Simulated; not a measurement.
# Ag: a tetragonal deformation path

Aim: for Ag, look for other minima along a tetragonal path.

Program: an electronic-structure code. Level of theory: DFT PBEsol, scalar-relativistic, plane waves, PAW. These are calculated values, not measurements.

## Step 1: Starting point

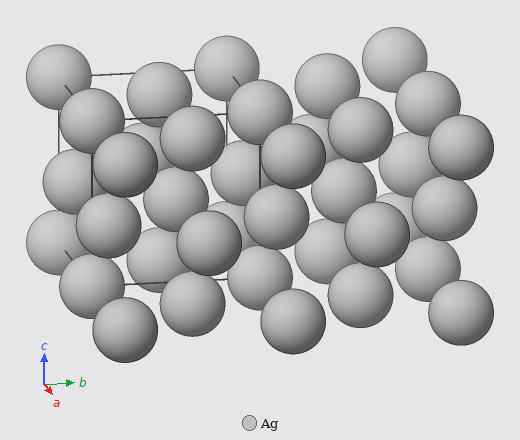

The starting structure, seen slightly off an axis (silver light grey). 2×2×1 cells are drawn. Atoms on the faces are drawn again on the opposite ones. The cell drawn here is the conventional one.

As a file:

```
Ag
1.0
     0.00000    2.04310    2.04310
     2.04310    0.00000    2.04310
     2.04310    2.04310    0.00000
Ag
1
Direct
  0.00000 0.00000 0.00000
```

Source of the structure: the Crystallography Open Database.

## Step 2: Probe: one point at the start

Input file input.yaml:

```yaml
crystal:
  lattice:
    - [0.0, 2.0431, 2.0431]
    - [2.0431, 0.0, 2.0431]
    - [2.0431, 2.0431, 0.0]
  atoms:
    - { symbol: Ag, position: [0.0, 0.0, 0.0] }
basis:
  ecutwfc: 350.0
kpoints:
  mp_grid: { grid: [8, 8, 8] }
hamiltonian:
  xc: pbesol
scf:
  occupations: { method: gaussian, width: 0.1 }
output:
  forces: true
  stress: true
  eigenvalues: true
```

The run is started by

```
$ dft run input.yaml --threads 1 --pin off --max-ram 2560MiB --backend cpu --events-out ev --progress --plain --runs-dir out
```

The log of the run, cut to the lines that bear on the results:

```text
Warning: basis.ecutwfc = 350 eV is below the records' recommended 420 eV, and the density's cutoff is lower with it unless basis.ecutrho_ratio is high enough to keep the records' density cutoff: compare with a run at a higher cutoff
Warning: RAYON_NUM_THREADS=1 ignored (pool sized by the plan → 1); use --threads N
[...]
Pseudopotentials: kind: paw
Pseudopotential: Ag, paw, valence charge 19, recommended cutoff 420 eV (normal), Ag.paw
Functional definition: PBEsol
[...]
Crystal: 1 atoms, lattice volume = 17.057 Å³
Basis set: ecut = 350 eV, 259 PW (Γ), exchange–correlation on 36×36×36 points (8 copies of the dense FFT grid, shifted against one another)
Bands: 14, of which v1, the nominal top of the filled ones, is band 10 counted from 1 (9 counted from 0)
Symmetry: 48 space group operations
Space group: Fm-3m (ITA 225), of the structure as read, at distance tolerance 2.6e-5 Å
k-points: 29 of 512
[...]
SCF iter   1: F=—  HF=-7522.214861 eV  |F-HF|=—  |Δ(HF+E_count)|=         —  Δρ=9.68e-3  dr2=1.45e-2  ethr=1.77e-3  ⟨swp⟩=4.4  Hψ=1943  notcnv=0
[...]
SCF iter   6: F=-7522.210385 eV  HF=-7522.210385 eV  |F-HF|=0.00e0  |Δ(HF+E_count)|=   2.42e-9  Δρ=2.08e-7  dr2=2.72e-12  ethr=8.81e-12  ⟨swp⟩=2.1  Hψ=1295  notcnv=0
[...]
SCF converged after 6 iterations
Free energy (F): -7522.210385 eV
[...]
E sigma→0 (E₀):  -7522.208868 eV
Entropy (-TS):   -0.003034 eV (-3.034 meV/atom)
Fermi energy:    16.960006 eV
[...]
--- Forces (eV/Å), atoms counted from 1 ---
  atom   1  Ag    -0.00000000     0.00000000     0.00000000
[...]
--- Stress (GPa, compression-positive) ---
       -2.075340       0.000000      -0.000000
        0.000000      -2.075340      -0.000000
       -0.000000      -0.000000      -2.075340
  P = ⅓ Tr σ = -2.0753 GPa (-20.753 kbar)
--- Band table (eV; the first three rows and the last of 29) ---
  k-point 0: bands = ["-74.6836", "-38.0962", "-38.0962", "-38.0962", "9.3185", "12.4160", "12.4160", "12.4160", "13.4682", "13.4682", "32.9992", "36.5886", "36.5886", "36.5886"]
[...]
```

It took 1.9 s on 1 thread of AMD EPYC (Zen 3), shared host; peak memory 0.27 GiB.

No relaxation comes first: the listed cell is the starting point.

## Step 3: Zero of the scan

input.yaml, as its differences from that of step 2:

```diff
@@ -10,3 +10,3 @@
 kpoints:
-  mp_grid: { grid: [8, 8, 8] }
+  mp_grid: { grid: [22, 22, 22] }
 hamiltonian:
@@ -14,3 +14,3 @@
 scf:
-  occupations: { method: gaussian, width: 0.1 }
+  occupations: { method: gaussian, width: 0.15 }
 output:
```

The run is started by

```
$ dft run input.yaml --threads 1 --pin off --max-ram 2560MiB --backend cpu --events-out ev --progress --plain --runs-dir out
```

The log of the run, cut to the lines that bear on the results:

```text
Warning: basis.ecutwfc = 350 eV is below the records' recommended 420 eV, and the density's cutoff is lower with it unless basis.ecutrho_ratio is high enough to keep the records' density cutoff: compare with a run at a higher cutoff
Warning: RAYON_NUM_THREADS=1 ignored (pool sized by the plan → 1); use --threads N
[...]
[... 3 set-up lines as earlier in the session ...]
[...]
Crystal: 1 atoms, lattice volume = 17.057 Å³
Basis set: ecut = 350 eV, 259 PW (Γ), exchange–correlation on 36×36×36 points (8 copies of the dense FFT grid, shifted against one another)
Bands: 14, of which v1, the nominal top of the filled ones, is band 10 counted from 1 (9 counted from 0)
[... 2 set-up lines as earlier in the session ...]
k-points: 328 of 10648
[...]
SCF iter   1: F=—  HF=-7522.248051 eV  |F-HF|=—  |Δ(HF+E_count)|=         —  Δρ=1.03e-2  dr2=1.64e-2  ethr=1.77e-3  ⟨swp⟩=4.2  Hψ=21662  notcnv=0
[...]
SCF iter   6: F=-7522.243022 eV  HF=-7522.243022 eV  |F-HF|=3.73e-11  |Δ(HF+E_count)|=  5.32e-10  Δρ=6.25e-7  dr2=4.61e-11  ethr=4.66e-11  ⟨swp⟩=2.3  Hψ=14975  notcnv=0
[...]
SCF converged after 6 iterations
Free energy (F): -7522.243022 eV
[...]
E sigma→0 (E₀):  -7522.241842 eV
Entropy (-TS):   -0.002359 eV (-2.359 meV/atom)
Fermi energy:    17.166727 eV
[...]
--- Forces (eV/Å), atoms counted from 1 ---
  atom   1  Ag    -0.00000000     0.00000000     0.00000000
[...]
--- Stress (GPa, compression-positive) ---
       -2.672019       0.000000      -0.000000
        0.000000      -2.672019       0.000000
        0.000000      -0.000000      -2.672019
  P = ⅓ Tr σ = -2.6720 GPa (-26.720 kbar)
--- Band table (eV; the first three rows and the last of 328) ---
  k-point 0: bands = ["-74.6947", "-38.1066", "-38.1066", "-38.1066", "9.3180", "12.4092", "12.4092", "12.4092", "13.4605", "13.4605", "32.9993", "36.5880", "36.5880", "36.5880"]
[...]
```

It took 7.7 s on 1 thread of AMD EPYC (Zen 3), shared host; peak memory 0.35 GiB.

Reference values: F = -7522.2430 eV; pressure -2.67 GPa; largest force 0.000 eV/Å; gap on the mesh none (metal).

## Step 4: The scan: a tetragonal deformation path

At fixed volume and fractional coordinates, lengths along (0.000, 0.000, 1.000) are scaled against those across it; ρ is that ratio over its starting value.

## Step 5: At ρ = 0.707

input.yaml, as its differences from that of step 3:

```diff
@@ -2,5 +2,5 @@
   lattice:
-    - [0.0, 2.0431, 2.0431]
-    - [2.0431, 0.0, 2.0431]
-    - [2.0431, 2.0431, 0.0]
+    - [0.0, 2.2934176608, 1.6214462862]
+    - [2.2934176608, 0.0, 1.6214462862]
+    - [2.2934176608, 2.2934176608, 0.0]
   atoms:
```

The run is started by

```
$ dft run input.yaml --threads 1 --pin off --max-ram 2560MiB --backend cpu --events-out ev --progress --plain --runs-dir out
```

The log of the run, cut to the lines that bear on the results:

```text
Warning: basis.ecutwfc = 350 eV is below the records' recommended 420 eV, and the density's cutoff is lower with it unless basis.ecutrho_ratio is high enough to keep the records' density cutoff: compare with a run at a higher cutoff
Warning: RAYON_NUM_THREADS=1 ignored (pool sized by the plan → 1); use --threads N
[...]
[... 3 set-up lines as earlier in the session ...]
[...]
Crystal: 1 atoms, lattice volume = 17.057 Å³
Basis set: ecut = 350 eV, 249 PW (Γ), exchange–correlation on 36×36×40 points (8 copies of the dense FFT grid, shifted against one another)
Bands: 14, of which v1, the nominal top of the filled ones, is band 10 counted from 1 (9 counted from 0)
Symmetry: 16 space group operations
Space group: I4/mmm (ITA 139), of the structure as read, at distance tolerance 2.6e-5 Å
k-points: 834 of 10648
[...]
SCF iter   1: F=—  HF=-7522.209816 eV  |F-HF|=—  |Δ(HF+E_count)|=         —  Δρ=1.07e-2  dr2=1.76e-2  ethr=1.77e-3  ⟨swp⟩=4.3  Hψ=54721  notcnv=0
[...]
SCF iter   6: F=-7522.204479 eV  HF=-7522.204479 eV  |F-HF|=2.63e-10  |Δ(HF+E_count)|=   8.75e-9  Δρ=2.92e-6  dr2=7.89e-10  ethr=3.69e-10  ⟨swp⟩=3.2  Hψ=39095  notcnv=0
[...]
SCF converged after 6 iterations
Free energy (F): -7522.204479 eV
[...]
E sigma→0 (E₀):  -7522.201851 eV
Entropy (-TS):   -0.005256 eV (-5.256 meV/atom)
Fermi energy:    17.161381 eV
[...]
--- Forces (eV/Å), atoms counted from 1 ---
  atom   1  Ag    -0.00000000     0.00000000     0.00000000
[...]
--- Stress (GPa, compression-positive) ---
       -1.850100      -0.000000       0.000000
       -0.000000      -1.850100      -0.000000
       -0.000000      -0.000000      -1.853831
  P = ⅓ Tr σ = -1.8513 GPa (-18.513 kbar)
--- Band table (eV; the first three rows and the last of 834) ---
  k-point 0: bands = ["-74.6931", "-38.1021", "-38.1021", "-38.1021", "9.3259", "12.2904", "12.2911", "12.2911", "13.6450", "13.6458", "34.9367", "34.9367", "34.9393", "41.4089"]
[...]
```

Wall time 19 s (1 thread of AMD EPYC (Zen 3), shared host); peak memory 0.43 GiB.

## Step 6: Point ρ = 1.414

input.yaml, as its differences from that of step 5:

```diff
@@ -2,5 +2,5 @@
   lattice:
-    - [0.0, 2.2934176608, 1.6214462862]
-    - [2.2934176608, 0.0, 1.6214462862]
-    - [2.2934176608, 2.2934176608, 0.0]
+    - [0.0, 1.8202868037, 2.5738855404]
+    - [1.8202868037, 0.0, 2.5738855404]
+    - [1.8202868037, 1.8202868037, 0.0]
   atoms:
```

The run is started by

```
$ dft run input.yaml --threads 1 --pin off --max-ram 2560MiB --backend cpu --events-out ev --progress --plain --runs-dir out
```

The log of the run, cut to the lines that bear on the results:

```text
Warning: basis.ecutwfc = 350 eV is below the records' recommended 420 eV, and the density's cutoff is lower with it unless basis.ecutrho_ratio is high enough to keep the records' density cutoff: compare with a run at a higher cutoff
Warning: RAYON_NUM_THREADS=1 ignored (pool sized by the plan → 1); use --threads N
[...]
[... 3 set-up lines as earlier in the session ...]
[...]
Crystal: 1 atoms, lattice volume = 17.057 Å³
Basis set: ecut = 350 eV, 259 PW (Γ), exchange–correlation on 40×40×32 points (8 copies of the dense FFT grid, shifted against one another)
Bands: 14, of which v1, the nominal top of the filled ones, is band 10 counted from 1 (9 counted from 0)
[... 2 set-up lines as earlier in the session ...]
k-points: 834 of 10648
[...]
SCF iter   1: F=—  HF=-7521.950392 eV  |F-HF|=—  |Δ(HF+E_count)|=         —  Δρ=1.01e-2  dr2=1.58e-2  ethr=1.77e-3  ⟨swp⟩=4.4  Hψ=55523  notcnv=0
[...]
SCF iter   6: F=-7521.945484 eV  HF=-7521.945484 eV  |F-HF|=2.55e-10  |Δ(HF+E_count)|=   2.58e-9  Δρ=3.60e-6  dr2=1.76e-9  ethr=5.26e-10  ⟨swp⟩=5.1  Hψ=37766  notcnv=0
[...]
SCF converged after 6 iterations
Free energy (F): -7521.945484 eV
[...]
E sigma→0 (E₀):  -7521.944182 eV
Entropy (-TS):   -0.002604 eV (-2.604 meV/atom)
Fermi energy:    17.158036 eV
[...]
--- Forces (eV/Å), atoms counted from 1 ---
  atom   1  Ag     0.00000000    -0.00000000     0.00000000
[...]
--- Stress (GPa, compression-positive) ---
       17.241875       0.000000       0.000000
        0.000000      17.241875       0.000000
        0.000000       0.000000     -13.498897
  P = ⅓ Tr σ = 6.9950 GPa (69.950 kbar)
--- Band table (eV; the first three rows and the last of 834) ---
  k-point 0: bands = ["-74.7462", "-38.1511", "-38.1095", "-38.1095", "9.3270", "10.7864", "11.9466", "13.4134", "13.4134", "14.4617", "31.7253", "34.6100", "38.2236", "38.2236"]
[...]
```

Run time: 18 s. Hardware: 1 thread of AMD EPYC (Zen 3), shared host; peak memory 0.43 GiB.

## Step 7: At ρ = 0.850

input.yaml, as its differences from that of step 6:

```diff
@@ -2,5 +2,5 @@
   lattice:
-    - [0.0, 1.8202868037, 2.5738855404]
-    - [1.8202868037, 0.0, 2.5738855404]
-    - [1.8202868037, 1.8202868037, 0.0]
+    - [0.0, 2.1568336399, 1.8333085939]
+    - [2.1568336399, 0.0, 1.8333085939]
+    - [2.1568336399, 2.1568336399, 0.0]
   atoms:
```

The run is started by

```
$ dft run input.yaml --threads 1 --pin off --max-ram 2560MiB --backend cpu --events-out ev --progress --plain --runs-dir out
```

The log of the run, cut to the lines that bear on the results:

```text
[...]
SCF converged after 6 iterations
Free energy (F): -7522.222237 eV
[...]
E sigma→0 (E₀):  -7522.220622 eV
Entropy (-TS):   -0.003231 eV (-3.231 meV/atom)
Fermi energy:    17.145416 eV
[...]
--- Forces (eV/Å), atoms counted from 1 ---
  atom   1  Ag     0.00000000    -0.00000000    -0.00000000
[...]
--- Stress (GPa, compression-positive) ---
       -2.886219      -0.000000       0.000000
       -0.000000      -2.886219      -0.000000
        0.000000      -0.000000      -0.670843
  P = ⅓ Tr σ = -2.1478 GPa (-21.478 kbar)
--- Band table (eV; the first three rows and the last of 834) ---
  k-point 0: bands = ["-74.6944", "-38.1055", "-38.1055", "-38.1028", "9.3221", "12.1912", "12.1912", "12.9057", "13.0566", "13.8098", "33.4119", "35.8434", "35.8434", "38.3735"]
[...]
```

It took 19 s on 1 thread of AMD EPYC (Zen 3), shared host; peak memory 0.44 GiB.

## Step 8: At ρ = 1.200

input.yaml, as its differences from that of step 7:

```diff
@@ -2,5 +2,5 @@
   lattice:
-    - [0.0, 2.1568336399, 1.8333085939]
-    - [2.1568336399, 0.0, 1.8333085939]
-    - [2.1568336399, 2.1568336399, 0.0]
+    - [0.0, 1.9226307106, 2.3071568527]
+    - [1.9226307106, 0.0, 2.3071568527]
+    - [1.9226307106, 1.9226307106, 0.0]
   atoms:
```

The run is started by

```
$ dft run input.yaml --threads 1 --pin off --max-ram 2560MiB --backend cpu --events-out ev --progress --plain --runs-dir out
```

The log of the run, cut to the lines that bear on the results:

```text
Warning: basis.ecutwfc = 350 eV is below the records' recommended 420 eV, and the density's cutoff is lower with it unless basis.ecutrho_ratio is high enough to keep the records' density cutoff: compare with a run at a higher cutoff
Warning: RAYON_NUM_THREADS=1 ignored (pool sized by the plan → 1); use --threads N
[...]
[... 3 set-up lines as earlier in the session ...]
[...]
Crystal: 1 atoms, lattice volume = 17.057 Å³
Basis set: ecut = 350 eV, 247 PW (Γ), exchange–correlation on 40×40×36 points (8 copies of the dense FFT grid, shifted against one another)
Bands: 14, of which v1, the nominal top of the filled ones, is band 10 counted from 1 (9 counted from 0)
[... 2 set-up lines as earlier in the session ...]
k-points: 834 of 10648
[...]
SCF iter   1: F=—  HF=-7522.184480 eV  |F-HF|=—  |Δ(HF+E_count)|=         —  Δρ=1.06e-2  dr2=1.75e-2  ethr=1.77e-3  ⟨swp⟩=4.3  Hψ=54818  notcnv=0
[...]
SCF iter   6: F=-7522.179052 eV  HF=-7522.179052 eV  |F-HF|=1.11e-10  |Δ(HF+E_count)|=   1.23e-8  Δρ=4.66e-6  dr2=3.18e-9  ethr=4.79e-10  ⟨swp⟩=3.2  Hψ=43015  notcnv=0
[...]
SCF converged after 6 iterations
Free energy (F): -7522.179052 eV
[...]
E sigma→0 (E₀):  -7522.177209 eV
Entropy (-TS):   -0.003687 eV (-3.687 meV/atom)
Fermi energy:    17.194404 eV
[...]
--- Forces (eV/Å), atoms counted from 1 ---
  atom   1  Ag    -0.00000000     0.00000000    -0.00000000
[...]
--- Stress (GPa, compression-positive) ---
        2.913787       0.000000       0.000000
        0.000000       2.913787      -0.000000
        0.000000       0.000000      -8.155465
  P = ⅓ Tr σ = -0.7760 GPa (-7.760 kbar)
--- Band table (eV; the first three rows and the last of 834) ---
  k-point 0: bands = ["-74.7074", "-38.1200", "-38.1085", "-38.1085", "9.3261", "11.5931", "12.7092", "12.8986", "12.8986", "14.0185", "33.4766", "34.7898", "37.4281", "37.4281"]
[...]
```

Wall time 20 s (1 thread of AMD EPYC (Zen 3), shared host); peak memory 0.43 GiB.

## Step 9: ρ = 0.780

input.yaml, as its differences from that of step 8:

```diff
@@ -2,5 +2,5 @@
   lattice:
-    - [0.0, 1.9226307106, 2.3071568527]
-    - [1.9226307106, 0.0, 2.3071568527]
-    - [1.9226307106, 1.9226307106, 0.0]
+    - [0.0, 2.2195150262, 1.7312217205]
+    - [2.2195150262, 0.0, 1.7312217205]
+    - [2.2195150262, 2.2195150262, 0.0]
   atoms:
```

The run is started by

```
$ dft run input.yaml --threads 1 --pin off --max-ram 2560MiB --backend cpu --events-out ev --progress --plain --runs-dir out
```

The log of the run, cut to the lines that bear on the results:

```text
Warning: basis.ecutwfc = 350 eV is below the records' recommended 420 eV, and the density's cutoff is lower with it unless basis.ecutrho_ratio is high enough to keep the records' density cutoff: compare with a run at a higher cutoff
Warning: RAYON_NUM_THREADS=1 ignored (pool sized by the plan → 1); use --threads N
[...]
[... 3 set-up lines as earlier in the session ...]
[...]
Crystal: 1 atoms, lattice volume = 17.057 Å³
Basis set: ecut = 350 eV, 241 PW (Γ), exchange–correlation on 36×36×40 points (8 copies of the dense FFT grid, shifted against one another)
Bands: 14, of which v1, the nominal top of the filled ones, is band 10 counted from 1 (9 counted from 0)
[... 2 set-up lines as earlier in the session ...]
k-points: 834 of 10648
[...]
SCF iter   1: F=—  HF=-7522.215553 eV  |F-HF|=—  |Δ(HF+E_count)|=         —  Δρ=1.06e-2  dr2=1.72e-2  ethr=1.77e-3  ⟨swp⟩=4.2  Hψ=54793  notcnv=0
[...]
SCF iter   6: F=-7522.210291 eV  HF=-7522.210291 eV  |F-HF|=2.09e-11  |Δ(HF+E_count)|=  3.91e-10  Δρ=4.64e-7  dr2=2.66e-11  ethr=4.10e-11  ⟨swp⟩=2.9  Hψ=38034  notcnv=0
[...]
SCF converged after 6 iterations
Free energy (F): -7522.210291 eV
[...]
E sigma→0 (E₀):  -7522.208490 eV
Entropy (-TS):   -0.003602 eV (-3.602 meV/atom)
Fermi energy:    17.164615 eV
[...]
--- Forces (eV/Å), atoms counted from 1 ---
  atom   1  Ag     0.00000000     0.00000000    -0.00000000
[...]
--- Stress (GPa, compression-positive) ---
       -2.478938      -0.000000      -0.000000
       -0.000000      -2.478938      -0.000000
       -0.000000      -0.000000      -0.867923
  P = ⅓ Tr σ = -1.9419 GPa (-19.419 kbar)
--- Band table (eV; the first three rows and the last of 834) ---
  k-point 0: bands = ["-74.6940", "-38.1042", "-38.1042", "-38.1015", "9.3246", "12.1907", "12.1907", "12.6108", "13.3552", "13.8125", "33.9834", "35.4486", "35.4486", "39.6408"]
[...]
```

Wall time 19 s (1 thread of AMD EPYC (Zen 3), shared host); peak memory 0.44 GiB.

## Step 10: ρ = 1.300

input.yaml, as its differences from that of step 9:

```diff
@@ -2,5 +2,5 @@
   lattice:
-    - [0.0, 2.2195150262, 1.7312217205]
-    - [2.2195150262, 0.0, 1.7312217205]
-    - [2.2195150262, 2.2195150262, 0.0]
+    - [0.0, 1.8720114742, 2.4336149165]
+    - [1.8720114742, 0.0, 2.4336149165]
+    - [1.8720114742, 1.8720114742, 0.0]
   atoms:
```

The run is started by

```
$ dft run input.yaml --threads 1 --pin off --max-ram 2560MiB --backend cpu --events-out ev --progress --plain --runs-dir out
```

The log of the run, cut to the lines that bear on the results:

```text
Warning: basis.ecutwfc = 350 eV is below the records' recommended 420 eV, and the density's cutoff is lower with it unless basis.ecutrho_ratio is high enough to keep the records' density cutoff: compare with a run at a higher cutoff
Warning: RAYON_NUM_THREADS=1 ignored (pool sized by the plan → 1); use --threads N
[...]
[... 3 set-up lines as earlier in the session ...]
[...]
Crystal: 1 atoms, lattice volume = 17.057 Å³
Basis set: ecut = 350 eV, 255 PW (Γ), exchange–correlation on 40×40×36 points (8 copies of the dense FFT grid, shifted against one another)
Bands: 14, of which v1, the nominal top of the filled ones, is band 10 counted from 1 (9 counted from 0)
[... 2 set-up lines as earlier in the session ...]
k-points: 834 of 10648
[...]
SCF iter   1: F=—  HF=-7522.098778 eV  |F-HF|=—  |Δ(HF+E_count)|=         —  Δρ=1.05e-2  dr2=1.70e-2  ethr=1.77e-3  ⟨swp⟩=4.4  Hψ=55238  notcnv=0
[...]
SCF iter   6: F=-7522.093537 eV  HF=-7522.093537 eV  |F-HF|=2.51e-10  |Δ(HF+E_count)|=   6.27e-9  Δρ=3.69e-6  dr2=1.59e-9  ethr=5.26e-10  ⟨swp⟩=4.5  Hψ=35363  notcnv=0
[...]
SCF converged after 6 iterations
Free energy (F): -7522.093537 eV
[...]
E sigma→0 (E₀):  -7522.091970 eV
Entropy (-TS):   -0.003135 eV (-3.135 meV/atom)
Fermi energy:    17.151008 eV
[...]
--- Forces (eV/Å), atoms counted from 1 ---
  atom   1  Ag     0.00000000     0.00000000    -0.00000000
[...]
--- Stress (GPa, compression-positive) ---
        8.521743       0.000000       0.000000
        0.000000       8.521743       0.000000
        0.000000       0.000000     -10.806798
  P = ⅓ Tr σ = 2.0789 GPa (20.789 kbar)
--- Band table (eV; the first three rows and the last of 834) ---
  k-point 0: bands = ["-74.7192", "-38.1285", "-38.1070", "-38.1070", "9.3313", "11.2095", "12.3352", "13.1525", "13.1525", "14.2402", "33.5055", "33.9581", "37.8039", "37.8039"]
[...]
```

Run time: 19 s. Hardware: 1 thread of AMD EPYC (Zen 3), shared host; peak memory 0.43 GiB.

## Step 11: ρ = 0.920

input.yaml, as its differences from that of step 10:

```diff
@@ -2,5 +2,5 @@
   lattice:
-    - [0.0, 1.8720114742, 2.4336149165]
-    - [1.8720114742, 0.0, 2.4336149165]
-    - [1.8720114742, 1.8720114742, 0.0]
+    - [0.0, 2.1006821639, 1.9326275907]
+    - [2.1006821639, 0.0, 1.9326275907]
+    - [2.1006821639, 2.1006821639, 0.0]
   atoms:
```

The run is started by

```
$ dft run input.yaml --threads 1 --pin off --max-ram 2560MiB --backend cpu --events-out ev --progress --plain --runs-dir out
```

The log of the run, cut to the lines that bear on the results:

```text
Warning: basis.ecutwfc = 350 eV is below the records' recommended 420 eV, and the density's cutoff is lower with it unless basis.ecutrho_ratio is high enough to keep the records' density cutoff: compare with a run at a higher cutoff
Warning: RAYON_NUM_THREADS=1 ignored (pool sized by the plan → 1); use --threads N
[...]
[... 3 set-up lines as earlier in the session ...]
[...]
Crystal: 1 atoms, lattice volume = 17.057 Å³
Basis set: ecut = 350 eV, 273 PW (Γ), exchange–correlation on 36×36×40 points (8 copies of the dense FFT grid, shifted against one another)
Bands: 14, of which v1, the nominal top of the filled ones, is band 10 counted from 1 (9 counted from 0)
[... 2 set-up lines as earlier in the session ...]
k-points: 834 of 10648
[...]
SCF iter   1: F=—  HF=-7522.240183 eV  |F-HF|=—  |Δ(HF+E_count)|=         —  Δρ=1.03e-2  dr2=1.65e-2  ethr=1.77e-3  ⟨swp⟩=4.2  Hψ=55198  notcnv=0
[...]
SCF iter   6: F=-7522.235143 eV  HF=-7522.235143 eV  |F-HF|=3.91e-11  |Δ(HF+E_count)|=  7.43e-10  Δρ=6.62e-7  dr2=5.04e-11  ethr=4.44e-11  ⟨swp⟩=2.3  Hψ=38739  notcnv=0
[...]
SCF converged after 6 iterations
Free energy (F): -7522.235143 eV
[...]
E sigma→0 (E₀):  -7522.233669 eV
Entropy (-TS):   -0.002948 eV (-2.948 meV/atom)
Fermi energy:    17.164675 eV
[...]
--- Forces (eV/Å), atoms counted from 1 ---
  atom   1  Ag     0.00000000     0.00000000     0.00000000
[...]
--- Stress (GPa, compression-positive) ---
       -3.199596       0.000000       0.000000
        0.000000      -3.199596       0.000000
        0.000000       0.000000      -1.010142
  P = ⅓ Tr σ = -2.4698 GPa (-24.698 kbar)
--- Band table (eV; the first three rows and the last of 834) ---
  k-point 0: bands = ["-74.6948", "-38.1070", "-38.1070", "-38.1041", "9.3194", "12.2642", "12.2642", "12.7517", "13.1786", "13.6901", "33.1058", "36.1988", "36.1988", "37.4136"]
[...]
```

Wall time 20 s (1 thread of AMD EPYC (Zen 3), shared host); peak memory 0.43 GiB.

(Continued in part 2 of 2.)
